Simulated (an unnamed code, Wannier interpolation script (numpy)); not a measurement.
# ZnPt: Hall response under strain, part 2 of 2

Aim: follow the Hall conductivities of ZnPt as the cell is strained.

unnamed code; PBE, plane waves, spinors with spin–orbit coupling; Wannier interpolation.

So far, spin Hall conductivity: step 4 (Berry-phase sums) 289; step 7 (sums over the zone) 259.

## 9. The Wannier set

Level of this step: PBE plane-wave DFT on spinors with spin-orbit coupling, PAW potentials; Wannier functions (unnamed code).

The Wannier step is made anew for this run.

Trial orbitals: Zn 4s, Zn 4p, Zn 3d, Pt 6s, Pt 6p and Pt 5d (36 spinor functions). The windows are counted from the Fermi energy of the run before: outer to 42.0 eV above it, frozen to 3.0 eV.

input.yaml reads:

```yaml
crystal:
  lattice:
    - [2.80838306, 0.0, 0.0]
    - [0.0, 2.80838306, 0.0]
    - [0.0, 0.0, 3.6504]
  atoms:
    - { symbol: Zn, position: [0.5, 0.5, 0.5] }
    - { symbol: Pt, position: [0.0, 0.0, 0.0] }
kpoints:
  mp_grid: { grid: [7, 7, 6] }
scf:
  occupations: { method: fermi_dirac, width: 0.05 }
  n_extra_bands: 16
  max_iter: 120
hamiltonian:
  xc: pbe
magnetization:
  noncollinear: true
  spin_orbit: true
checkpoint:
  read: ck
output:
  wannier:
    kmesh: [5, 5, 4]
    projections:
      - { species: Zn, l: s, shell: 4 }
      - { species: Zn, l: p, shell: 4 }
      - { species: Zn, l: d, shell: 3 }
      - { species: Pt, l: s, shell: 6 }
      - { species: Pt, l: p, shell: 6 }
      - { species: Pt, l: d, shell: 5 }
    seedname: w
    disentanglement: { window: [7.44, 60.09], frozen_window: [7.44, 21.05] }
```

Command:

```sh
$ dft run input.yaml --threads 4 --pin off --max-ram 9216MiB --backend cpu --events-out ev --progress --plain --runs-dir out
```

Numbers of over 12 decimals in the logs are rounded to 6 here.

Log:

```text
[...]
Crystal: 2 atoms, lattice volume = 28.791 Å³
Basis set: ecut = 420 eV, 545 PW (Γ)
Bands: 46, of which v1, the nominal top of the filled ones, is band 30 counted from 1 (29 counted from 0)
Symmetry: 16 space group operations + 16 with time reversal
[...]
k-points: 40 of 294
Projection manifold: j_resolved (fully-relativistic pseudo-atomic orbitals)
[...]
k-point 0: bands = [... 26 lower, 16.6054, 16.6054, 17.5184, 17.5184, 19.4518, 19.4518, 25.8528, 25.8528, ... 12 higher]
  k-point 1: bands = [... 26 lower, 16.4493, 16.4493, 17.4601, 17.4601, 18.0455, 18.0455, 27.1732, 27.1732, ... 12 higher]
  k-point 2: bands = [... 26 lower, 16.1299, 16.1299, 16.5244, 16.5244, 17.3797, 17.3797, 29.0703, 29.0703, ... 12 higher]
  k-point 39: bands = [... 26 lower, 17.8384, 17.8384, 20.8572, 20.8572, 21.1532, 21.1532, 22.4253, 22.4253, ... 12 higher]
[key lines of the parts left out:]
SCF converged after 3 iterations
Magnetization: |M| = 0.0000 μB,  M = (+0.0000, +0.0000, +0.0000) μB
Free energy (F): -15877.771615 eV
Fermi energy:    18.051787 eV
```

Elapsed: 12 s, on 4 threads of AMD EPYC 7R13 (Zen 3), shared host; peak memory 0.9 GiB; 39 s of CPU time.

The run wrote the overlaps, projections and energies for the next step.

## 10. Berry-phase sums

The script again builds its own model from the overlaps and sums it.

berry.in reads:

```
seed = w
model = projections
fermi_energy = 18.05176
temperature = 100
threads = 4
electrons = 22
meshes = 20 20 16  40 40 32  65 65 52
reduce_mesh = true
outer_window = 7.44 58.18
frozen_window = 7.44 21.05
subspace_iterations = 15
spread_steps = 150
start = atomic
broadening = 0.1
bands_file = bands.tsv
path = 0 0 0  0 0.5 0  0.5 0.5 0  0 0 0  0 0 0.5  0 0.5 0.5
check_window = 1.5
```

Command:

```sh
$ python berry.py berry.in
```

Log:

```text
Wannier interpolation of Berry-phase quantities

 bands 80, functions 36, k-points 100 (5 5 4), neighbours 6
 states in the outer window: 64 to 70; frozen: 22 to 24
 subspace: Omega_I = 23.1705 A^2 after 15 iterations; least singular value of the projections 8.64e-02; spread descent 150 steps; share on the trial orbitals 0.9911
 total spread 29.3460 A^2
   n      centre (A)                     spread (A^2)
   1    1.9526    1.4232    1.8242     0.8062
   2    0.8552    1.4164    1.8246     0.8061
   3    1.4059    1.4120    1.3203     0.8251
   4    1.4027    1.4210    2.3329     0.8285
   5    0.8528    1.4129    1.8214     0.7967
   6    1.9584    1.4166    1.8258     0.7975
[...]
sums are averaged over 32 operations of the point group (16 with time reversal)
 Fermi level of the model for 22 electrons at 100 K: 17.9563 eV (-95 meV from the typed one)

 bands on the path within 1.5 eV of the Fermi level: miss against the run's own, r.m.s. 18.7 meV, largest 80 meV (438 levels)
 model ready after 19 s

 anomalous Hall conductivity at the Fermi level (S/cm)
   mesh            T = 0: yz          zx          xy    |  T: yz          zx          xy       seconds   points summed
   20   20   16          0.0         0.0         0.0  |         0.0         0.0         0.0       3.7      6400
   40   40   32          0.0         0.0         0.0  |         0.0         0.0         0.0       4.4      7500
   65   65   52          0.0         0.0         0.0  |         0.0         0.0         0.0      11.2     19600
 mesh 20 20 16: spin Hall z:xy x:yz y:zx     257.3     462.6     430.1; orbital    -351.8    -431.4     665.4; Nernst   0.000   0.000   0.000
 mesh 40 40 32: spin Hall z:xy x:yz y:zx     239.1     460.4     455.0; orbital    -337.9    -436.8     676.8; Nernst   0.000   0.000   0.000
 mesh 65 65 52: spin Hall z:xy x:yz y:zx     240.5     458.6     453.0; orbital    -340.5    -430.9     673.4; Nernst   0.000   0.000   0.000
 largest part removed by the averaging on the shifted mesh 20 20 16 (noise of model and mesh): ahc 2, shc 18, ohc 13

 at the Fermi level, T = 100 K: states below 22.001, density of states 0.486 /eV a cell
[...]
plasma energies xx yy zz (eV):    6.765    6.765    7.518
[...]
spin Hall conductivity ((hbar/e) S/cm); rows current, columns field
   x         0.0        0.0        0.0
             0.0        0.0      458.6
             0.0     -453.0        0.0
   y         0.0        0.0     -458.6
             0.0        0.0        0.0
           453.0        0.0        0.0
   z         0.0      240.5        0.0
          -240.5        0.0        0.0
             0.0        0.0        0.0
 orbital (atom-centred) Hall conductivity ((hbar/e) S/cm); rows current, columns field
   x         0.0        0.0        0.0
             0.0        0.0     -430.9
             0.0     -673.4        0.0
   y         0.0        0.0      430.9
             0.0        0.0        0.0
           673.4        0.0        0.0
   z         0.0     -340.5        0.0
           340.5        0.0        0.0
             0.0        0.0        0.0
[...]
done after 39 s
```

Elapsed: 39 s, on 4 threads; peak memory 0.44 GiB; 1.7 min of CPU time.

Counting electrons on the dense mesh moves the Fermi energy by -95 meV from the typed one; the mesh and smearing of the self-consistent run and the miss of the model all enter. All sums of the script use the moved value.

The model follows the run's bands within 1.5 eV of the Fermi energy to 19 meV r.m.s. and 80 meV at worst, inside the 50 and 400 meV that were set as limits.

On the meshes from coarse to fine the spin Hall component z:xy at 100 K reads 257, 239 and 240 (hbar/e) S/cm. The last step changes it by under 1 %, so at the Fermi energy the sum has settled for this model.

## 11. Trends

| run | spin Hall conductivity ((hbar/e) S/cm) | miss along the path near the Fermi energy, r.m.s. (eV) | core-minutes |
| --- | --- | --- | --- |
| unstrained | 289 | 0.0203 | 3.6 |
| axial strain +0.080 | 259 | 0.0226 | 3.7 |
| axial strain +0.040 | 240 | 0.0187 | 3.7 |

The runs together, line y:zx. Table of spin Hall conductivity, y:zx by shift of the Fermi energy, zero at the neutral filling; values in (hbar/e) S/cm:

| shift of the Fermi energy (eV) | unstrained | axial strain +0.080 | axial strain +0.040 |
| --- | --- | --- | --- |
| -1.50 | 1302 | 1321 | 1374 |
| -1.25 | 1425 | 1254 | 1335 |
| -1.00 | 1276 | 1155 | 1188 |
| -0.75 | 865 | 959 | 940 |
| -0.50 | 644 | 752 | 677 |
| -0.25 | 524 | 572 | 522 |
| 0.00 | 458 | 457 | 453 |
| 0.25 | 446 | 381 | 400 |
| 0.50 | 409 | 338 | 390 |
| 0.75 | 378 | 334 | 368 |
| 1.00 | 349 | 334 | 334 |
| 1.25 | 326 | 310 | 308 |
| 1.50 | 311 | 281 | 287 |

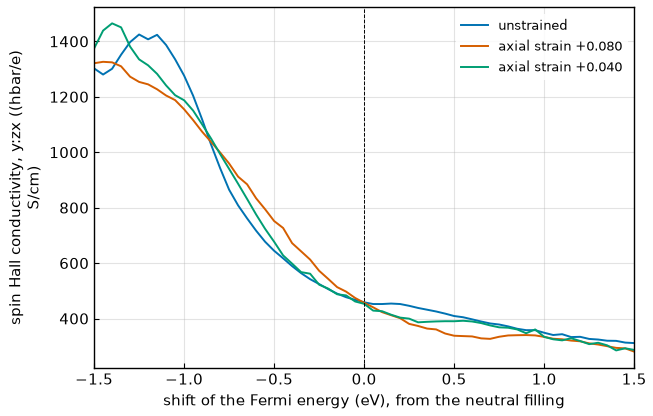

Spin Hall conductivity, y:zx, plotted against shift of the Fermi energy.

The three components z:xy, x:yz and y:zx, in (ħ/e) S/cm:

| run | z:xy | x:yz | y:zx |
| --- | --- | --- | --- |
| unstrained | 289 | 528 | 458 |
| axial strain +0.080 | 259 | 447 | 457 |
| axial strain +0.040 | 240 | 459 | 453 |

## 12. Summary of results

```yaml
spin_hall_conductivity_z_xy_unstrained: 289 (hbar/e) S/cm
spin_hall_conductivity_z_xy_axial_strain_plus_0p080: 259 (hbar/e) S/cm
spin_hall_conductivity_z_xy_axial_strain_plus_0p040: 240 (hbar/e) S/cm
```

**Reading.** The component that moves most, x:yz, spans 447 to 528 (ħ/e) S/cm over the 3 runs whose values stand, and z:xy spans 240 to 289. Atoms moved with the cell and were not relaxed. Axial strain changes the main axis by the stated share at fixed volume. Only the intrinsic part is computed; wherever there are carriers, scattering adds side-jump and skew parts of either sign.

[Logs and program files are shortened in this print: banners, set-up blocks, solver, clock and traceback lines can be left out without a mark of their own.]

[Logs are printed without paths, hosts, clocks, repeated set-up lines and the standing remarks that a program may print on its own settings, such as how far it seeks lower states.]

[Hosts, paths, dates, database ids (printed as entryN), source tags and the programs' standing remarks are cut or masked in the printed files.]

[Where a cell is said to come from a database of computed structures, the database is the Materials Project.]

[Lattice constants of own cells that a recipe calls measured were typed without a cited source.]
